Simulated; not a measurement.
**WB+ (triplet): wave-function methods side by side, def2-TZVPP**

Aim: climb from Hartree-Fock through coupled cluster and multireference methods for WB+ (triplet) at one geometry and basis, and see what each rung misses.

Method: def2-TZVPP, core rule «outside noble gas», up to 5 orbitals frozen; program: unnamed code, Gaussian basis.

To be run: UHF; CCSD(T) on ROHF; CCSDT(Q) on ROHF; CCSDT(Q) on UHF; CASSCF and MRCISD+Q, 8 electrons in 10 orbitals; CASSCF and MRCISD+Q(relaxed), 8 electrons in 10 orbitals; CASSCF and NEVPT2, 8 electrons in 10 orbitals.

9 further runs of the same task are left out: 2 for a known fault of the program, 1 that didn't finish, 6 set aside as unsound or not needed.

## (1) The system

The geometry is a PBE0/def2-TZVP stationary point (not a proven minimum) of the parent state, kept for this charge and spin. No spin-orbit coupling is included. Elements past krypton take def2 core potentials.

2 atoms, charge 1, spin multiplicity 3.

Atoms are counted from 1 here; the program's logs count them from 0.

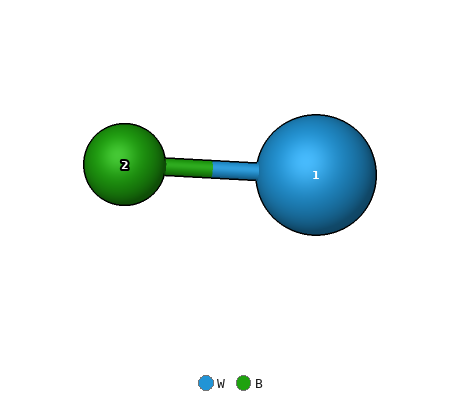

The structure; tungsten blue, boron green; atoms are numbered from 1 in the order of the file.

In the tables R marks a restricted open-shell determinant and U an unrestricted one; 'valence' is the active space of 8 electrons in 10 orbitals; energies count from the table's Hartree-Fock row.

## (2) UHF

File in.yaml:

```yaml
crystal:
  periodic: [false, false, false]
  atoms:
    - {symbol: W, position_ang: [0.000000, 0.000000, 0.000000]}
    - {symbol: B, position_ang: [0.000000, 0.000000, 2.058400]}
basis:
  gaussian: {orbitals: def2-TZVPP}
total_charge: 1
magnetization: {spin_polarized: true, initial_magnetization: 2}
hamiltonian: {xc: hf}
output: {orbitals: {seedname: orbitals}}
```

The run is started by

```sh
$ dft run in.yaml --threads 1 --pin off --events-out ev --progress --plain --max-ram 4096MiB --backend cpu
```

Output (excerpt; [...] marks lines left out):

```text
Functional definition: HF
  name "HF"
  cite "Fock, Z. Phys. 61, 126 (1930) doi:10.1007/BF01340294"
  parent pbe
[...]
747 factors; their error is unknown
[...]
mean field -2466.75870432 eV, -90.6517103548 hartree, gradient 8.6e-6 eV, S^2 3.869858; 32 other end points of the search recorded, 0 dependent functions left out
reference -2466.75870432 eV, -90.6517103548 hartree; 10, 8 occupied and 77, 79 virtual orbitals, 747 factors
Total energy: -2466.75870432 eV, -90.6517103548 hartree
```

Wall time 18 s (1 thread of AMD EPYC 7R13, shared host).

From the report: ⟨S²⟩ of the determinant 3.870 (pure triplet: 2.00). The determinant is far from a pure spin state, so its energy mixes those of several spin states (harmless only where they are near-degenerate, as at dissociation).

## (3) CCSD(T) on ROHF

in.yaml: that of step 2 with these lines changed.

```diff
@@ -8,4 +8,3 @@
 total_charge: 1
-magnetization: {spin_polarized: true, initial_magnetization: 2}
-hamiltonian: {xc: hf}
-output: {orbitals: {seedname: orbitals}}
+magnetization: {spin_polarized: false, initial_magnetization: 2}
+correlation: {method: ccsd_t, electrons: outside_noble_gas}
```

The command is unchanged.

Output (excerpt; [...] marks lines left out):

```text
Functional definition: HF
  name "HF"
  cite "Fock, Z. Phys. 61, 126 (1930) doi:10.1007/BF01340294"
  parent pbe
[...]
568 factors; integrals over basis functions are off by at most 7.4e-4 eV
[...]
mean field -2464.76406772 eV, -90.5784088117 hartree, gradient 6.7e-6 eV, S^2 2.000000; 45 other end points of the search recorded, 0 dependent functions left out
[...]
determinant -2464.76406772 eV, -90.5784088117 hartree, with singles and doubles -2470.76940251 eV, -90.7991007947 hartree
determinant -2464.37893092 eV, -90.5642552953 hartree, with singles and doubles -2470.27975559 eV, -90.7811066021 hartree
determinant -2464.27308354 eV, -90.5603654758 hartree, with singles and doubles -2470.39441392 eV, -90.7853202179 hartree
determinant -2464.25981872 eV, -90.5598780028 hartree, with singles and doubles -2470.27165689 eV, -90.7808089806 hartree
[...]
determinant -2461.99175972 eV, -90.4765283718 hartree, with singles and doubles -2466.96604224 eV, -90.6593298828 hartree
determinant -2461.65288613 eV, -90.4640749970 hartree, with singles and doubles -2467.21289003 eV, -90.6684013717 hartree
determinant -2461.58444908 eV, -90.4615599819 hartree, with singles and doubles -2467.51706988 eV, -90.6795797750 hartree
unrestricted determinant -2466.75874284 eV, -90.6517117703 hartree, S^2 3.8699
5 core orbitals not correlated: weight in the atoms' cores, before any rotation towards them, 0.999 or more for the frozen orbitals, at most 0.001 for the correlated occupied ones
reference -2464.08680995 eV, -90.5535200476 hartree; 5, 3 occupied and 77, 79 virtual orbitals, 568 factors
second order -6.77526285 eV of doubles, -0.05464993 eV of singles
cycle   1  -6.69861167 eV  change    2.8e-6 eV  update   5.3e-6
perturbative correction -0.68314608 eV, -0.0251051553 hartree
Total energy: -2471.46856770 eV, -90.8247946414 hartree
```

Run time: 2.6 min. Hardware: 1 thread of AMD EPYC 7R13, shared host; peak memory 0.61 GiB.

From the report: correlation -7.3818 eV; T1 0.057; largest double amplitude 0.07.

## (4) CCSDT(Q) on ROHF

in.yaml: that of step 3 with these lines changed.

```diff
@@ -9,2 +9,2 @@
 magnetization: {spin_polarized: false, initial_magnetization: 2}
-correlation: {method: ccsd_t, electrons: outside_noble_gas}
+correlation: {method: ccsdt_q, electrons: outside_noble_gas}
```

The run is started by

```sh
$ dft run in.yaml --threads 2 --pin off --events-out ev --progress --plain --max-ram 24576MiB --backend cuda --devices 0, --max-vram 18GiB
```

Output (excerpt; [...] marks lines left out):

```text
Functional definition: HF
  name "HF"
  cite "Fock, Z. Phys. 61, 126 (1930) doi:10.1007/BF01340294"
  parent pbe
[...]
1048 factors; integrals over basis functions are off by at most 2.2e-7 eV
[...]
mean field -2464.76406934 eV, -90.5784088713 hartree, gradient 6.7e-6 eV, S^2 2.000000; 44 other end points of the search recorded, 0 dependent functions left out
[...]
determinant -2464.76406934 eV, -90.5784088713 hartree, with singles and doubles -2470.76984106 eV, -90.7991169110 hartree
determinant -2464.37893274 eV, -90.5642553623 hartree, with singles and doubles -2470.27996689 eV, -90.7811143673 hartree
determinant -2464.27308474 eV, -90.5603655198 hartree, with singles and doubles -2470.39220488 eV, -90.7852390375 hartree
determinant -2464.25982053 eV, -90.5598780692 hartree, with singles and doubles -2470.26808781 eV, -90.7806778190 hartree
[...]
determinant -2461.99176126 eV, -90.4765284284 hartree, with singles and doubles -2466.96603745 eV, -90.6593297067 hartree
determinant -2461.65288835 eV, -90.4640750786 hartree, with singles and doubles -2467.21288485 eV, -90.6684011813 hartree
determinant -2461.58445174 eV, -90.4615600795 hartree, with singles and doubles -2467.51706366 eV, -90.6795795464 hartree
[...]
unrestricted determinant -2466.75874534 eV, -90.6517118620 hartree, S^2 3.8699
5 core orbitals not correlated: weight in the atoms' cores, before any rotation towards them, 0.999 or more for the frozen orbitals, at most 0.001 for the correlated occupied ones
reference -2464.08681174 eV, -90.5535201134 hartree; 5, 3 occupied and 77, 79 virtual orbitals, 1048 factors
second order -6.77526421 eV of doubles, -0.05464995 eV of singles
cycle   1  -5.99426146 eV  change    8.4e-1 eV  update   2.2e-1
[...]
cycle  38  -7.42493871 eV  change    2.3e-7 eV  update   7.2e-7
perturbative correction -0.09308159 eV, -0.0034206853 hartree
Total energy: -2471.60483204 eV, -90.8298022635 hartree
```

Wall time 53 s (1 × H100 (card shared with other runs) with 2 threads of AMD EPYC 7R13, shared host); peak host memory 0.86 GiB.

From the report: correlation -7.5180 eV; T1 0.069; largest double amplitude 0.09.

## (5) CCSDT(Q) on UHF

in.yaml: that of step 4 with these lines changed.

```diff
@@ -8,3 +8,3 @@
 total_charge: 1
-magnetization: {spin_polarized: false, initial_magnetization: 2}
+magnetization: {spin_polarized: true, initial_magnetization: 2}
 correlation: {method: ccsdt_q, electrons: outside_noble_gas}
```

The command is unchanged.

Output:

```text
Functional definition: HF
  name "HF"
  cite "Fock, Z. Phys. 61, 126 (1930) doi:10.1007/BF01340294"
  parent pbe
  exchange = exact_x
  correlation = 0
1048 factors; integrals over basis functions are off by at most 2.2e-7 eV
mean field evaluation 1: about -2461.9601 eV, gradient 2.1e1 eV
mean field evaluation 2: about -2461.9676 eV, gradient 2.1e1 eV
mean field evaluation 4: about -2464.0837 eV, gradient 4.2e0 eV
mean field evaluation 8: about -2464.4139 eV, gradient 3.1e-1 eV
mean field evaluation 16: about -2464.4197 eV, gradient 1.2e-2 eV
mean field evaluation 32: about -2465.8849 eV, gradient 1.3e0 eV
mean field evaluation 64: about -2432.5286 eV, gradient 5.8e2 eV
mean field evaluation 96: about -2466.2465 eV, gradient 3.9e-3 eV
mean field evaluation 128: about -2466.2511 eV, gradient 4.9e0 eV
mean field evaluation 160: about -2465.5130 eV, gradient 1.6e-1 eV
mean field evaluation 192: about -2462.7629 eV, gradient 4.6e-1 eV
mean field evaluation 224: about -2465.8773 eV, gradient 6.6e-1 eV
mean field evaluation 256: about -2464.4299 eV, gradient 2.5e0 eV
mean field evaluation 288: about -2466.4731 eV, gradient 5.3e-1 eV
mean field evaluation 320: about -2462.7729 eV, gradient 5.1e-1 eV
mean field evaluation 352: about -2466.5980 eV, gradient 7.5e-1 eV
mean field evaluation 384: about -2466.1977 eV, gradient 9.9e-1 eV
mean field evaluation 416: about -2464.4198 eV, gradient 3.2e-3 eV
mean field evaluation 448: about -2465.6710 eV, gradient 6.1e0 eV
mean field evaluation 480: about -2465.6065 eV, gradient 4.3e-3 eV
mean field evaluation 512: about -2465.0414 eV, gradient 3.4e0 eV
mean field evaluation 544: about -2466.6976 eV, gradient 2.4e-6 eV
mean field evaluation 576: about -2466.5321 eV, gradient 2.1e0 eV
mean field evaluation 608: about -2466.7440 eV, gradient 7.9e-1 eV
mean field evaluation 640: about -2466.7581 eV, gradient 1.1e-1 eV
mean field evaluation 672: about -2465.7621 eV, gradient 1.7e0 eV
mean field evaluation 704: about -2466.6855 eV, gradient 3.8e-1 eV
mean field evaluation 736: about -2466.7574 eV, gradient 3.4e-1 eV
mean field evaluation 768: about -2466.7389 eV, gradient 4.4e-3 eV
mean field evaluation 800: about -2465.4368 eV, gradient 1.8e0 eV
mean field evaluation 832: about -2466.6792 eV, gradient 8.4e-1 eV
mean field evaluation 864: about -2466.7201 eV, gradient 1.5e-1 eV
mean field evaluation 896: about -2466.6840 eV, gradient 1.7e-1 eV
mean field evaluation 928: about -2466.7574 eV, gradient 3.4e-2 eV
mean field evaluation 960: about -2466.3652 eV, gradient 1.1e0 eV
mean field evaluation 992: about -2465.9050 eV, gradient 3.1e0 eV
mean field evaluation 1024: about -2466.5956 eV, gradient 3.4e-1 eV
mean field evaluation 1056: about -2466.3618 eV, gradient 2.0e0 eV
mean field evaluation 1088: about -2466.4910 eV, gradient 1.2e0 eV
mean field evaluation 1120: about -2466.6976 eV, gradient 1.8e-3 eV
mean field evaluation 1152: about -2465.8238 eV, gradient 4.6e-1 eV
mean field evaluation 1184: about -2465.9101 eV, gradient 4.4e-2 eV
mean field evaluation 1216: about -2466.3741 eV, gradient 7.4e-2 eV
mean field evaluation 1248: about -2465.9064 eV, gradient 2.1e-1 eV
mean field evaluation 1280: about -2465.9176 eV, gradient 1.3e-1 eV
mean field evaluation 1312: about -2465.9390 eV, gradient 1.0e-1 eV
mean field evaluation 1344: about -2466.4689 eV, gradient 6.5e-1 eV
mean field evaluation 1376: about -2466.7587 eV, gradient 3.9e-2 eV
mean field evaluation 1408: about -2466.6136 eV, gradient 4.0e-1 eV
mean field evaluation 1440: about -2465.9366 eV, gradient 1.1e-1 eV
mean field evaluation 1472: about -2465.7090 eV, gradient 9.4e-1 eV
mean field evaluation 1504: about -2465.9552 eV, gradient 1.6e-1 eV
mean field evaluation 1536: about -2465.9705 eV, gradient 6.8e-2 eV
mean field evaluation 1568: about -2465.9272 eV, gradient 4.7e-2 eV
mean field evaluation 1600: about -2465.8434 eV, gradient 5.8e-1 eV
mean field evaluation 1632: about -2465.9168 eV, gradient 9.4e-1 eV
mean field evaluation 1664: about -2465.9704 eV, gradient 6.9e-2 eV
mean field evaluation 1696: about -2466.4641 eV, gradient 3.8e-1 eV
mean field evaluation 1728: about -2466.4076 eV, gradient 4.0e-1 eV
mean field evaluation 1760: about -2466.7587 eV, gradient 1.3e-2 eV
mean field evaluation 1792: about -2465.9422 eV, gradient 1.6e-3 eV
mean field evaluation 1824: about -2465.8630 eV, gradient 6.5e-1 eV
mean field evaluation 1856: about -2465.9496 eV, gradient 5.8e-1 eV
mean field evaluation 1888: about -2466.6975 eV, gradient 3.1e-2 eV
mean field evaluation 1920: about -2465.5334 eV, gradient 1.4e0 eV
mean field evaluation 1952: about -2465.7054 eV, gradient 5.4e-1 eV
mean field evaluation 1984: about -2464.9593 eV, gradient 1.5e0 eV
mean field evaluation 2016: about -2465.1813 eV, gradient 1.2e0 eV
mean field evaluation 2048: about -2465.1660 eV, gradient 1.2e0 eV
mean field evaluation 2080: about -2466.7332 eV, gradient 1.0e-1 eV
mean field evaluation 2112: about -2465.7278 eV, gradient 1.1e-1 eV
mean field -2466.75874534 eV, -90.6517118620 hartree, gradient 1.5e-6 eV, S^2 3.869861; 50 other end points of the search recorded, 0 dependent functions left out
determinant -2466.75874534 eV, -90.6517118620 hartree, with singles and doubles -2471.43566229 eV, -90.8235853899 hartree
determinant -2466.73886143 eV, -90.6509811419 hartree, with singles and doubles -2471.32805830 eV, -90.8196310162 hartree
determinant -2466.69756182 eV, -90.6494634093 hartree, with singles and doubles -2471.42934329 eV, -90.8233531710 hartree
determinant -2466.57622815 eV, -90.6450044790 hartree, with singles and doubles -2471.28642946 eV, -90.8181011846 hartree
determinant -2466.37386694 eV, -90.6375678417 hartree, with singles and doubles -2470.95156961 eV, -90.8057953120 hartree
determinant -2465.97744360 eV, -90.6229995527 hartree, with singles and doubles -2471.27475694 eV, -90.8176722272 hartree
determinant -2465.94216994 eV, -90.6217032695 hartree, with singles and doubles -2471.28365157 eV, -90.8179990990 hartree
determinant -2465.91018315 eV, -90.6205277767 hartree, with singles and doubles -2470.79364980 eV, -90.7999918661 hartree
determinant -2465.88998063 eV, -90.6197853478 hartree, with singles and doubles -2471.06222596 eV, -90.8098618580 hartree
determinant -2465.86068480 eV, -90.6187087461 hartree, with singles and doubles -2471.09096384 eV, -90.8109179556 hartree
determinant -2465.76691119 eV, -90.6152626295 hartree, with singles and doubles -2471.15540467 eV, -90.8132861123 hartree
determinant -2465.73897344 eV, -90.6142359362 hartree, with singles and doubles -2470.89572198 eV, -90.8037429493 hartree
determinant -2465.73681648 eV, -90.6141566694 hartree, with singles and doubles -2470.47659525 eV, -90.7883403264 hartree
determinant -2465.70673688 eV, -90.6130512645 hartree, with singles and doubles -2470.37438281 eV, -90.7845840885 hartree
determinant -2465.60651119 eV, -90.6093680382 hartree, with singles and doubles -2471.03487636 eV, -90.8088567787 hartree
determinant -2465.51344858 eV, -90.6059480501 hartree, with singles and doubles -2470.63242704 eV, -90.7940670390 hartree
determinant -2465.02907487 eV, -90.5881476448 hartree, with singles and doubles -2470.82750957 eV, -90.8012361895 hartree
determinant -2464.41977780 eV, -90.5657563903 hartree, with singles and doubles -2470.41277113 eV, -90.7859948331 hartree
determinant -2466.75874534 eV, -90.6517118620 hartree, with singles and doubles -2471.49189219 eV, -90.8256518005 hartree
determinant -2466.73886143 eV, -90.6509811419 hartree, with singles and doubles -2471.36351138 eV, -90.8209338928 hartree
determinant -2466.69756182 eV, -90.6494634093 hartree, with singles and doubles -2471.47268907 eV, -90.8249460991 hartree
determinant -2466.57622815 eV, -90.6450044790 hartree, with singles and doubles -2471.33420422 eV, -90.8198568746 hartree
determinant -2466.37386694 eV, -90.6375678417 hartree, with singles and doubles -2471.00776740 eV, -90.8078605426 hartree
determinant -2465.97744360 eV, -90.6229995527 hartree, with singles and doubles -2471.30885013 eV, -90.8189251290 hartree
determinant -2465.94216994 eV, -90.6217032695 hartree, with singles and doubles -2471.32616673 eV, -90.8195615023 hartree
determinant -2465.88998063 eV, -90.6197853478 hartree, with singles and doubles -2471.08976024 eV, -90.8108737241 hartree
determinant -2465.86068480 eV, -90.6187087461 hartree, with singles and doubles -2471.24697629 eV, -90.8166513073 hartree
determinant -2465.76691119 eV, -90.6152626295 hartree, with singles and doubles -2471.13511686 eV, -90.8125405491 hartree
determinant -2465.73897344 eV, -90.6142359362 hartree, with singles and doubles -2470.97303457 eV, -90.8065841349 hartree
determinant -2465.60651119 eV, -90.6093680382 hartree, with singles and doubles -2471.02309959 eV, -90.8084239902 hartree
5 core orbitals not correlated: weight in the atoms' cores, before any rotation towards them, 0.998 or more for the frozen orbitals, at most 0.001 for the correlated occupied ones
[... 1 line left out ...]
second order -4.32512433 eV of doubles, -0.00000000 eV of singles
[... 398 lines left out ...]
the amplitudes didn't converge, or were refused; trying again from the screening CCSD amplitudes
[... 351 lines left out ...]
Error: not converged in 300 cycles: update norm 1.983e-3, energy change -1.851e-4 eV, smallest ratio of the change in the update to the step in singles and doubles: 1.2e-3
```

Run time: 91 s. Hardware: 1 × H100 (card shared with other runs) with 2 threads of AMD EPYC 7R13, shared host; peak host memory 0.95 GiB.

The run did not converge; it gives no energy for the table.

(Continued in part 2 of 2.)
